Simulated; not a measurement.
# Ionising plutonium step by step, Pu⁴⁸⁺ to Pu⁷¹⁺

Aim: the successive ionisation energies of plutonium, each ion in the ground configuration that NIST lists, set against the tabulated values. The LB94 potential has no energy functional, so minus the highest eigenvalue is the estimate.

Method: non-relativistic Kohn-Sham, LB94 model potential, spin-polarised, spherical densities, point nucleus; open shells are filled with parallel spins first. Code: a radial shooting solver on a logarithmic mesh, Libxc functionals.

## 1. The system

```
element             : plutonium (Z = 94)
charges             : 48 to 71
first configuration : [Kr] 4d10
last configuration  : [Ar] 3d5
```

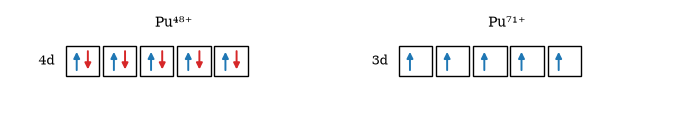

Outer shells as boxes.

LB94 adds a gradient term to the LDA potential that gives it a −1/r tail. It is a model potential with no energy functional, so Etot and Exc are not given.

## 2. Pu⁴⁸⁺, [Kr] 4d10

The run's settings:

```text
Z 94
configuration [Kr] 4d10
relativity non-relativistic
functional lda,pw
model_potential LB94
spin polarised
nucleus point
```

## 3. Pu⁴⁹⁺, [Kr] 4d9

The run's settings:

```text
Z 94
configuration [Kr] 4d9
relativity non-relativistic
functional lda,pw
model_potential LB94
spin polarised
nucleus point
```

## 4. Pu⁵⁰⁺, [Kr] 4d8

Changes since step 3:

```diff
@@ -1,3 +1,3 @@
 Z 94
-configuration [Kr] 4d9
+configuration [Kr] 4d8
 relativity non-relativistic
```

## 5. Pu⁵¹⁺, [Kr] 4d7

Changes since step 4:

```diff
@@ -1,3 +1,3 @@
 Z 94
-configuration [Kr] 4d8
+configuration [Kr] 4d7
 relativity non-relativistic
```

## 6. Pu⁵²⁺, [Kr] 4d6

Changes since step 5:

```diff
@@ -1,3 +1,3 @@
 Z 94
-configuration [Kr] 4d7
+configuration [Kr] 4d6
 relativity non-relativistic
```

## 7. Pu⁵³⁺, [Kr] 4d5

Changes since step 6:

```diff
@@ -1,3 +1,3 @@
 Z 94
-configuration [Kr] 4d6
+configuration [Kr] 4d5
 relativity non-relativistic
```

## 8. Pu⁵⁴⁺, [Kr] 4d4

Changes since step 7:

```diff
@@ -1,3 +1,3 @@
 Z 94
-configuration [Kr] 4d5
+configuration [Kr] 4d4
 relativity non-relativistic
```

## 9. Pu⁵⁵⁺, [Kr] 4d3

Changes since step 8:

```diff
@@ -1,3 +1,3 @@
 Z 94
-configuration [Kr] 4d4
+configuration [Kr] 4d3
 relativity non-relativistic
```

## 10. Pu⁵⁶⁺, [Kr] 4d2

Changes since step 9:

```diff
@@ -1,3 +1,3 @@
 Z 94
-configuration [Kr] 4d3
+configuration [Kr] 4d2
 relativity non-relativistic
```

## 11. Pu⁵⁷⁺, [Kr] 4d1

The run's settings:

```text
Z 94
configuration [Kr] 4d1 5s0 5p0
relativity non-relativistic
functional lda,pw
model_potential LB94
spin polarised
nucleus point
```

## 12. Pu⁵⁸⁺, [Kr]

The run's settings:

```text
Z 94
configuration [Kr]
relativity non-relativistic
functional lda,pw
model_potential LB94
spin polarised
nucleus point
```

## 13. Pu⁵⁹⁺, [Ar] 3d10 4s2 4p5

Changes since step 12:

```diff
@@ -1,3 +1,3 @@
 Z 94
-configuration [Kr]
+configuration [Ar] 3d10 4s2 4p5
 relativity non-relativistic
```

## 14. Pu⁶⁰⁺, [Ar] 3d10 4s2 4p4

The run's settings:

```text
Z 94
configuration [Ar] 3d10 4s2 4p4
relativity non-relativistic
functional lda,pw
model_potential LB94
spin polarised
nucleus point
```

## 15. Pu⁶¹⁺, [Ar] 3d10 4s2 4p3

The run's settings:

```text
Z 94
configuration [Ar] 3d10 4s2 4p3 5s0 4d0
relativity non-relativistic
functional lda,pw
model_potential LB94
spin polarised
nucleus point
```

## 16. Pu⁶²⁺, [Ar] 3d10 4s2 4p2

The run's settings:

```text
Z 94
configuration [Ar] 3d10 4s2 4p2 5s0 4d0
relativity non-relativistic
functional lda,pw
model_potential LB94
spin polarised
nucleus point
```

## 17. Pu⁶³⁺, [Ar] 3d10 4s2 4p1

The run's settings:

```text
Z 94
configuration [Ar] 3d10 4s2 4p1
relativity non-relativistic
functional lda,pw
model_potential LB94
spin polarised
nucleus point
```

## 18. Pu⁶⁴⁺, [Ar] 3d10 4s2

The run's settings:

```text
Z 94
configuration [Ar] 3d10 4s2 4p0 5s0
relativity non-relativistic
functional lda,pw
model_potential LB94
spin polarised
nucleus point
```

## 19. Pu⁶⁵⁺, [Ar] 3d10 4s1

The run's settings:

```text
Z 94
configuration [Ar] 3d10 4s1
relativity non-relativistic
functional lda,pw
model_potential LB94
spin polarised
nucleus point
```

## 20. Pu⁶⁶⁺, [Ar] 3d10

The run's settings:

```text
Z 94
configuration [Ar] 3d10
relativity non-relativistic
functional lda,pw
model_potential LB94
spin polarised
nucleus point
```

## 21. Pu⁶⁷⁺, [Ar] 3d9

The run's settings:

```text
Z 94
configuration [Ar] 3d9
relativity non-relativistic
functional lda,pw
model_potential LB94
spin polarised
nucleus point
```

## 22. Pu⁶⁸⁺, [Ar] 3d8

Changes since step 21:

```diff
@@ -1,3 +1,3 @@
 Z 94
-configuration [Ar] 3d9
+configuration [Ar] 3d8
 relativity non-relativistic
```

## 23. Pu⁶⁹⁺, [Ar] 3d7

Changes since step 22:

```diff
@@ -1,3 +1,3 @@
 Z 94
-configuration [Ar] 3d8
+configuration [Ar] 3d7
 relativity non-relativistic
```

## 24. Pu⁷⁰⁺, [Ar] 3d6

The run's settings:

```text
Z 94
configuration [Ar] 3d6 4s0 4p0
relativity non-relativistic
functional lda,pw
model_potential LB94
spin polarised
nucleus point
```

## 25. Pu⁷¹⁺, [Ar] 3d5

The run's settings:

```text
Z 94
configuration [Ar] 3d5
relativity non-relativistic
functional lda,pw
model_potential LB94
spin polarised
nucleus point
```

Before running it: what results should come out? Wanted: for each run, species; configuration; −ε(HOMO); NIST; error.

As calculated:

```tsv
species	configuration	−ε(HOMO) (eV)	NIST (eV)	error (%)
Pu⁴⁸⁺	[Kr] 4d10	2780.2	2774 (theory)	+0.2
Pu⁴⁹⁺	[Kr] 4d9	2852.7	2844 (theory)	+0.3
Pu⁵⁰⁺	[Kr] 4d8	2925.6	2918 (theory)	+0.3
Pu⁵¹⁺	[Kr] 4d7	2999.2	2997 (theory)	+0.1
Pu⁵²⁺	[Kr] 4d6	3073.2	3072 (theory)	+0.0
Pu⁵³⁺	[Kr] 4d5	3159.1	3146 (theory)	+0.4
Pu⁵⁴⁺	[Kr] 4d4	3234.6	3290 (theory)	-1.7
Pu⁵⁵⁺	[Kr] 4d3	3310.6	3366 (theory)	-1.6
Pu⁵⁶⁺	[Kr] 4d2	3387.2	3449 (theory)	-1.8
Pu⁵⁷⁺	[Kr] 4d1	3464.3	3527 (theory)	-1.8
Pu⁵⁸⁺	[Kr]	3756.5	3836 (theory)	-2.1
Pu⁵⁹⁺	[Ar] 3d10 4s2 4p5	3831.1	3911 (theory)	-2.0
Pu⁶⁰⁺	[Ar] 3d10 4s2 4p4	3906.1	3993 (theory)	-2.2
Pu⁶¹⁺	[Ar] 3d10 4s2 4p3	3988.8	4068 (theory)	-1.9
Pu⁶²⁺	[Ar] 3d10 4s2 4p2	4064.6	4496 (theory)	-9.6
Pu⁶³⁺	[Ar] 3d10 4s2 4p1	4140.9	4585 (theory)	-9.7
Pu⁶⁴⁺	[Ar] 3d10 4s2	4335.2	4807 (theory)	-9.8
Pu⁶⁵⁺	[Ar] 3d10 4s1	4413.0	4890 (theory)	-9.8
Pu⁶⁶⁺	[Ar] 3d10	7821.6	7830 (theory)	-0.1
Pu⁶⁷⁺	[Ar] 3d9	7992.7	7990 (theory)	+0.0
Pu⁶⁸⁺	[Ar] 3d8	8164.9	8170 (theory)	-0.1
Pu⁶⁹⁺	[Ar] 3d7	8337.9	8360 (theory)	-0.3
Pu⁷⁰⁺	[Ar] 3d6	8511.7	8540 (theory)	-0.3
Pu⁷¹⁺	[Ar] 3d5	8724.0	8710 (theory)	+0.2
```

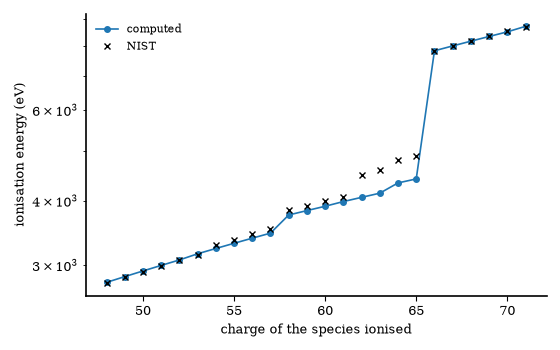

Ionisation energy against charge, on a logarithmic scale.

What this shows: Reference values: NIST Atomic Spectra Database (exp. measured, semi-emp. semi-empirical, theory a theoretical value adopted there). Per unit of the charge left behind, the cost jumps most at Pu⁶⁶⁺ ([Ar] 3d10): from 4413.0 to 7821.6 eV. There the highest level belongs to another shell. Relativity is left out here, which matters for elements this heavy. Open shells are spherical and high-spin; term and fine-structure splittings are not resolved.

Cost: 24 timed runs behind this needed 0.21 to 0.31 s of wall time each (median 0.27 s), on one thread (processor not recorded).
